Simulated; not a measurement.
## Single-point calculation of C$_{2}$H$_{6}$FO (charge −1)

The run: single-point calculation of C$_{2}$H$_{6}$FO, charge −1, SMILES [F-].COC. Method and program: RKS wB97M-V/def2-TZVPPD.

The geometry: rigid move from PBE0-D4/def2-TZVPD.

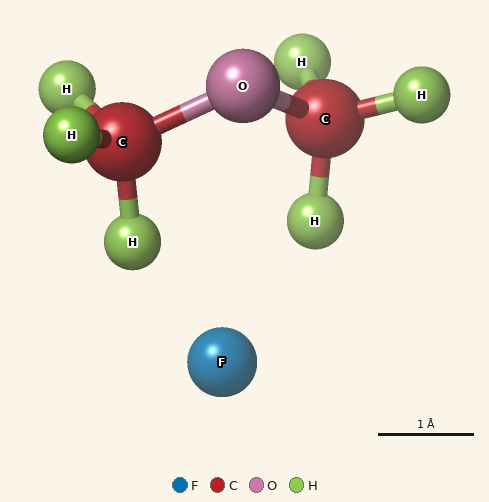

Fig. 1: The structure (ball-and-stick view, seen at a tilt).

Input
```yaml
crystal:
  periodic: [false, false, false]
  atoms:
    - {symbol: F, position_ang: [-0.534098, -0.156330, -2.372141]}
    - {symbol: C, position_ang: [1.130723, -0.256744, -0.128818]}
    - {symbol: O, position_ang: [0.288203, 0.578409, 0.639877]}
    - {symbol: C, position_ang: [-1.068655, 0.334352, 0.327490]}
    - {symbol: H, position_ang: [1.135442, -1.283562, 0.279732]}
    - {symbol: H, position_ang: [2.146064, 0.145771, -0.048984]}
    - {symbol: H, position_ang: [0.783675, -0.287483, -1.179195]}
    - {symbol: H, position_ang: [-1.415260, -0.598090, 0.808851]}
    - {symbol: H, position_ang: [-1.650418, 1.166050, 0.738749]}
    - {symbol: H, position_ang: [-1.198977, 0.245435, -0.767852]}
basis:
  gaussian: {orbitals: "def2-TZVPPD.json"}
total_charge: -1
hamiltonian: {xc: {name: wB97M-V}}
```

Launched with:
```bash
dft run in.yaml --threads 4 --pin off --events-out ev --progress --plain --max-ram 9574MiB
```

Output
```
Functional definition: wB97M-V
  name "wB97M-V"
  cite "Mardirossian & Head-Gordon, J. Chem. Phys. 144, 214110 (2016) doi:10.1063/1.4952647"
  cite "Becke, J. Chem. Phys. 107, 8554 (1997) doi:10.1063/1.475007"
  cite "Vydrov & Van Voorhis, J. Chem. Phys. 133, 244103 (2010) doi:10.1063/1.3521275"
  # Of w^i u^j: cxij and so on, Table III.
  parameter omega = 0.3/bohr
  parameter cx = 0.15
  parameter cx01 = 1.007
  parameter cx10 = 0.259
  parameter css00 = 0.443
  parameter css04 = -1.437
  parameter css10 = -4.535
  parameter css20 = -3.390
  parameter css43 = 4.278
  parameter cos00 = 1.000
  parameter cos10 = 1.358
  parameter cos20 = 2.924
  parameter cos21 = -8.812
  parameter cos60 = -1.390
  parameter cos61 = 9.142
  parameter b = 6.0
  parameter c = 0.01
  gx(w, u) = 1 - cx + cx01*u + cx10*w
  gss(w, u) = css00 + css04*u^4 + css10*w + css20*w^2 + css43*w^4*u^3
  gos(w, u) = cos00 + cos10*w + (cos20 + cos21*u)*w^2 + (cos60 + cos61*u)*w^6
  exchange = spin_sum(e_x_unif_sr(omega)*gx(b97_w, b97_u_x)) + cx*exact_x_sr(omega) + exact_x_lr(omega)
  correlation = spin_sum(e_c_pw_mod_same_spin*gss(b97_w, b97_u_same))
      + integral(e_c_pw_mod_opposite_spin*gos(b97_w_opposite, b97_u_opposite)) + vv10(b, c)
1083 factors; their error is unknown
354 factors; integrals over basis functions are off by at most 2.7e-5 eV
mean field evaluation 1: about -6934.8579 eV, gradient 2.4e1 eV
mean field evaluation 2: about -6935.2123 eV, gradient 2.7e1 eV
mean field evaluation 4: about -6936.2101 eV, gradient 1.2e0 eV
mean field evaluation 8: about -6936.2310 eV, gradient 6.3e-2 eV
mean field evaluation 16: about -6936.2112 eV, gradient 4.3e-5 eV
mean field -6936.21121021 eV, -254.9010604425 hartree, gradient 4.3e-5 eV, S^2 0.000000; 0 other end points of the search recorded, 0 dependent functions left out
reference -6936.21126863 eV, -254.9010625891 hartree; 18, 18 occupied and 238, 238 virtual orbitals, 1083 factors
Total energy: -6936.21126863 eV, -254.9010625891 hartree
```

Summary

```json
{"quantity": "outcome", "value": "converged"}
{"quantity": "total energy", "value": "−6936.2113 eV"}
{"quantity": "SCF solution under orbital rotations", "value": "stable"}
{"quantity": "hardware", "value": "4 threads of Arm Neoverse V2, 23 GiB of memory available, shared host"}
{"quantity": "wall time", "value": "6.5 s (CPU time 24 s)"}
{"quantity": "peak memory", "value": "0.59 GiB"}
```
